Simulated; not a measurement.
# C7H8O: a spread of methods and bases

How do the results and run time of C7H8O respond when the settings are drawn wide?

The runs use an electronic-structure code, Gaussian basis; the settings change from run to run.

### Step 1. The relaxed structure

The structure was relaxed beforehand with PBE0-D4 in a triple-zeta def2 set.

SMILES `Cc1ccccc1O`, 16 atoms, charge 0, spin multiplicity 1.

Atoms are counted from 1 here; the program's logs count them from 0.

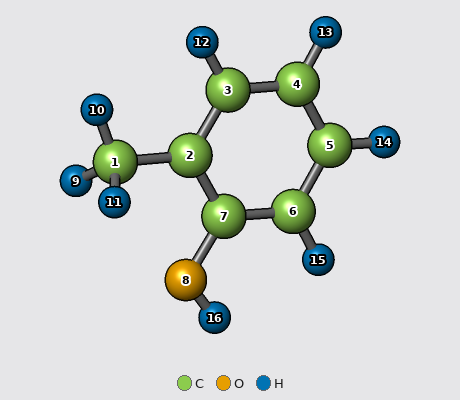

The geometry (carbon green, oxygen amber, hydrogen blue); atoms are numbered from 1 in the order of the file.

### Step 2. B3LYP/aug-pcseg-2

This run has D4 dispersion.

Input file in.yaml:

```yaml
crystal:
  periodic: [false, false, false]
  atoms:
    - {symbol: C, position_ang: [1.096852, -1.874173, 0.392231]}
    - {symbol: C, position_ang: [0.479096, -0.556823, 0.050820]}
    - {symbol: C, position_ang: [1.148737, 0.406972, -0.689497]}
    - {symbol: C, position_ang: [0.567619, 1.628384, -1.002307]}
    - {symbol: C, position_ang: [-0.717830, 1.900299, -0.566758]}
    - {symbol: C, position_ang: [-1.410909, 0.955254, 0.174359]}
    - {symbol: C, position_ang: [-0.817192, -0.260847, 0.479760]}
    - {symbol: O, position_ang: [-1.458355, -1.216607, 1.203371]}
    - {symbol: H, position_ang: [1.148229, -2.018195, 1.474812]}
    - {symbol: H, position_ang: [2.106189, -1.944903, -0.014627]}
    - {symbol: H, position_ang: [0.504291, -2.703279, -0.003793]}
    - {symbol: H, position_ang: [2.156453, 0.189351, -1.028824]}
    - {symbol: H, position_ang: [1.117186, 2.360190, -1.581807]}
    - {symbol: H, position_ang: [-1.188664, 2.848097, -0.800568]}
    - {symbol: H, position_ang: [-2.420408, 1.161999, 0.519008]}
    - {symbol: H, position_ang: [-2.334293, -0.898521, 1.437924]}
basis:
  gaussian: {orbitals: aug-pcseg-2}
hamiltonian: {xc: {name: B3LYP}, dispersion: d4}
```

Run with:

```bash
dft run in.yaml --threads 2 --pin off --events-out ev --progress --plain --max-ram 32768MiB --backend cuda --devices 0, --max-vram 18GiB
```

Log:

```text
Functional definition: B3LYP
  name "B3LYP"
  cite "Stephens, Devlin, Chabalowski & Frisch, J. Phys. Chem. 98, 11623 (1994) doi:10.1021/j100096a001"
  cite "Becke, Phys. Rev. A 38, 3098 (1988) doi:10.1103/PhysRevA.38.3098"
  cite "Lee, Yang & Parr, Phys. Rev. B 37, 785 (1988) doi:10.1103/PhysRevB.37.785"
  cite "Vosko, Wilk & Nusair, Can. J. Phys. 58, 1200 (1980) doi:10.1139/p80-159"
  parameter a0 = 0.2
  parameter ax = 0.72
  parameter ac = 0.81
  exchange = (1 - a0 - ax)*slater_x + ax*b88_x + a0*exact_x
  correlation = (1 - ac)*vwn_rpa_c + ac*lyp_c
2099 factors; their error is unknown
mean field evaluation 1: about -9423.0692 eV, gradient 8.6e1 eV
mean field evaluation 2: about -9409.1948 eV, gradient 1.1e2 eV
mean field evaluation 4: about -9440.2936 eV, gradient 9.0e0 eV
mean field evaluation 8: about -9440.4850 eV, gradient 2.7e-1 eV
mean field evaluation 16: about -9440.4410 eV, gradient 3.5e-4 eV
mean field -9440.44097418 eV, -346.9298068406 hartree, gradient 2.1e-5 eV, S^2 0.000000; 0 other end points of the search recorded, 5 dependent functions left out
reference -9440.44135101 eV, -346.9298206887 hartree; 29, 29 occupied and 518, 518 virtual orbitals, 2099 factors
Total energy: -9441.12037570 eV, -346.9547743856 hartree
```

It took 13 s on 1 × H100 (card shared with other runs) with 2 threads of AMD EPYC 7R13, shared host; peak host memory 1.1 GiB.

### Step 3. revPBE0/ANO-RCC-VTZP

This run has relativity set to none, high accuracy.

in.yaml, as its differences from that of step 2:

```diff
@@ -20,3 +20,4 @@
 basis:
-  gaussian: {orbitals: aug-pcseg-2}
-hamiltonian: {xc: {name: B3LYP}, dispersion: d4}
+  gaussian: {orbitals: ANO-RCC-VTZP}
+hamiltonian: {xc: {name: revPBE0}, pseudopotentials: {relativity: none}}
+accuracy: high
```

The command is unchanged.

Log (excerpt; [...] marks lines left out):

```text
Functional definition: revPBE0
  name "revPBE0"
  cite "Zhang & Yang, Phys. Rev. Lett. 80, 890 (1998) doi:10.1103/PhysRevLett.80.890"
  cite "Adamo & Barone, J. Chem. Phys. 110, 6158 (1999) doi:10.1063/1.478522"
  cite "Perdew, Burke & Ernzerhof, Phys. Rev. Lett. 77, 3865 (1996) doi:10.1103/PhysRevLett.77.3865"
[...]
6799 factors; integrals over basis functions are off by at most 3.1e-9 eV
[...]
mean field -9435.95447511 eV, -346.7649310406 hartree, gradient 2.8e-8 eV, S^2 0.000000; 0 other end points of the search recorded, 0 dependent functions left out
reference -9435.95448186 eV, -346.7649312885 hartree; 29, 29 occupied and 323, 323 virtual orbitals, 6799 factors
WARN: the results are in doubt because the basis set is contracted for relativity, which is off
Total energy: -9435.95448186 eV, -346.7649312885 hartree
In doubt: the basis set is contracted for relativity, which is off
```

Wall time 82 s (1 × H100 (card shared with other runs) with 2 threads of AMD EPYC 7R13, shared host); peak host memory 2.3 GiB.

### Step 4. SVWN5/aug-cc-pVTZ

This run has charge +1, multiplicity 2.

in.yaml, as its differences from that of step 3:

```diff
@@ -20,4 +20,6 @@
 basis:
-  gaussian: {orbitals: ANO-RCC-VTZP}
-hamiltonian: {xc: {name: revPBE0}, pseudopotentials: {relativity: none}}
-accuracy: high
+  gaussian: {orbitals: aug-cc-pVTZ}
+total_charge: 1
+magnetization: {spin_polarized: true, initial_magnetization: 1}
+hamiltonian: {xc: {name: SVWN5}}
+output: {forces: true}
```

The command is unchanged.

Log (excerpt; [...] marks lines left out):

```text
Functional definition: SVWN5
  name "SVWN5"
  cite "Dirac, Proc. Camb. Phil. Soc. 26, 376 (1930) doi:10.1017/S0305004100016108"
  cite "Slater, Phys. Rev. 81, 385 (1951) doi:10.1103/PhysRev.81.385"
  cite "Vosko, Wilk & Nusair, Can. J. Phys. 58, 1200 (1980) doi:10.1139/p80-159"
[...]
2110 factors; their error is unknown
[...]
mean field -9349.32573291 eV, -343.5813834839 hartree, gradient 1.4e-5 eV, S^2 0.752223; 3 other end points of the search recorded, 0 dependent functions left out
[...]
reference -9349.32579265 eV, -343.5813856791 hartree; 29, 28 occupied and 523, 524 virtual orbitals, 2110 factors
Total energy: -9349.32579265 eV, -343.5813856791 hartree
Atom 0 at     1.096852    -1.874173     0.392231 Å, force    -0.156982     1.130962    -0.453827 eV/Å
Atom 1 at     0.479096    -0.556823     0.050820 Å, force     1.943396    -1.146544    -0.318675 eV/Å
[...]
Atom 6 at    -0.817192    -0.260847     0.479760 Å, force    -1.732571    -1.201195     1.312278 eV/Å
Atom 7 at    -1.458355    -1.216607     1.203371 Å, force     1.998010     1.190620    -1.424683 eV/Å
Atom 8 at     1.148229    -2.018195     1.474812 Å, force    -0.099012    -0.078303     0.379761 eV/Å
Atom 9 at     2.106189    -1.944903    -0.014627 Å, force     0.214134     0.008165    -0.097480 eV/Å
Atom 10 at     0.504291    -2.703279    -0.003793 Å, force    -0.285540    -0.276782    -0.048440 eV/Å
Atom 11 at     2.156453     0.189351    -1.028824 Å, force     0.267574    -0.082167    -0.079068 eV/Å
Atom 12 at     1.117186     2.360190    -1.581807 Å, force     0.197540     0.240382    -0.198317 eV/Å
Atom 13 at    -1.188664     2.848097    -0.800568 Å, force    -0.172219     0.275238    -0.053183 eV/Å
Atom 14 at    -2.420408     1.161999     0.519008 Å, force    -0.289516     0.096124     0.082556 eV/Å
Atom 15 at    -2.334293    -0.898521     1.437924 Å, force    -1.078563     0.241489     0.358875 eV/Å
Dipole moment:    -0.239741     0.201982     0.010781 e Å
```

Wall time 17 s (1 × H100 (card shared with other runs) with 2 threads of AMD EPYC 7R13, shared host); peak host memory 1.2 GiB.

Largest force 2.728 eV/Å, ⟨S²⟩ 0.752.

### Step 5. revPBE0/6-31++G**

This run has atoms shaken by 0.15 Å, density fitting with cc-pVTZ-jkfit, finite nuclei.

Input file in.yaml:

```yaml
crystal:
  periodic: [false, false, false]
  atoms:
    - {symbol: C, position_ang: [1.305349, -2.110186, 0.256762]}
    - {symbol: C, position_ang: [0.621531, -0.577326, 0.105681]}
    - {symbol: C, position_ang: [1.105121, 0.263727, -0.936436]}
    - {symbol: C, position_ang: [0.563407, 1.535292, -1.060039]}
    - {symbol: C, position_ang: [-0.660224, 2.171992, -0.389966]}
    - {symbol: C, position_ang: [-1.794011, 0.981849, -0.076821]}
    - {symbol: C, position_ang: [-0.809870, -0.451262, 0.284674]}
    - {symbol: O, position_ang: [-1.596932, -1.026740, 1.126772]}
    - {symbol: H, position_ang: [1.220386, -2.092636, 1.687353]}
    - {symbol: H, position_ang: [2.185306, -2.185968, -0.186758]}
    - {symbol: H, position_ang: [0.361189, -2.694750, 0.161448]}
    - {symbol: H, position_ang: [2.332766, 0.155338, -1.016591]}
    - {symbol: H, position_ang: [1.325505, 2.462819, -1.947432]}
    - {symbol: H, position_ang: [-1.149002, 2.516231, -0.655092]}
    - {symbol: H, position_ang: [-2.498995, 1.145574, 0.751272]}
    - {symbol: H, position_ang: [-2.371013, -0.790429, 1.568182]}
basis:
  gaussian: {orbitals: "6-31++G**", fitting: {mean_field: cc-pVTZ-jkfit}, nuclear_model: gaussian}
hamiltonian: {xc: {name: revPBE0}}
output: {forces: true}
```

Run with:

```bash
dft run in.yaml --threads 2 --pin off --events-out ev --progress --plain --max-ram 32768MiB --backend cpu
```

Log (excerpt; [...] marks lines left out):

```text
Functional definition: revPBE0
  name "revPBE0"
  cite "Zhang & Yang, Phys. Rev. Lett. 80, 890 (1998) doi:10.1103/PhysRevLett.80.890"
  cite "Adamo & Barone, J. Chem. Phys. 110, 6158 (1999) doi:10.1063/1.478522"
  cite "Perdew, Burke & Ernzerhof, Phys. Rev. Lett. 77, 3865 (1996) doi:10.1103/PhysRevLett.77.3865"
[...]
872 factors; integrals over basis functions are off by at most 1.5e-1 eV
[...]
mean field -9413.09535215 eV, -345.9248737664 hartree, gradient 7.0e-5 eV, S^2 0.000000; 0 other end points of the search recorded, 0 dependent functions left out
[...]
reference -9413.09544641 eV, -345.9248772305 hartree; 29, 29 occupied and 171, 171 virtual orbitals, 872 factors
Total energy: -9413.09544641 eV, -345.9248772305 hartree
Atom 0 at     1.305349    -2.110186     0.256762 Å, force    -8.314834     4.210042     8.104795 eV/Å
[...]
Atom 6 at    -0.809870    -0.451262     0.284674 Å, force    -2.779380     7.291921    -0.302333 eV/Å
Atom 7 at    -1.596932    -1.026740     1.126772 Å, force     2.604679    -6.334262     1.483020 eV/Å
Atom 8 at     1.220386    -2.092636     1.687353 Å, force     1.311811    -0.517993    -4.250985 eV/Å
Atom 9 at     2.185306    -2.185968    -0.186758 Å, force     3.995857    -0.887203    -1.932825 eV/Å
Atom 10 at     0.361189    -2.694750     0.161448 Å, force     1.559266    -0.541863    -0.870152 eV/Å
Atom 11 at     2.332766     0.155338    -1.016591 Å, force    -3.381925     0.221980    -0.854468 eV/Å
Atom 12 at     1.325505     2.462819    -1.947432 Å, force    -2.439283    -2.930728     2.922439 eV/Å
Atom 13 at    -1.149002     2.516231    -0.655092 Å, force   -46.306759    38.417938   -26.665582 eV/Å
Atom 14 at    -2.498995     1.145574     0.751272 Å, force    -0.370089    -0.058477    -0.612524 eV/Å
Atom 15 at    -2.371013    -0.790429     1.568182 Å, force    -1.604293     1.658299     0.127438 eV/Å
Dipole moment:    -0.167598    -0.235044     0.289596 e Å
```

It took 4.6 s on 2 threads of AMD EPYC 7R13, shared host.

Largest force 66.966 eV/Å, dipole 1.96 D.

[end of part 1 of 2]
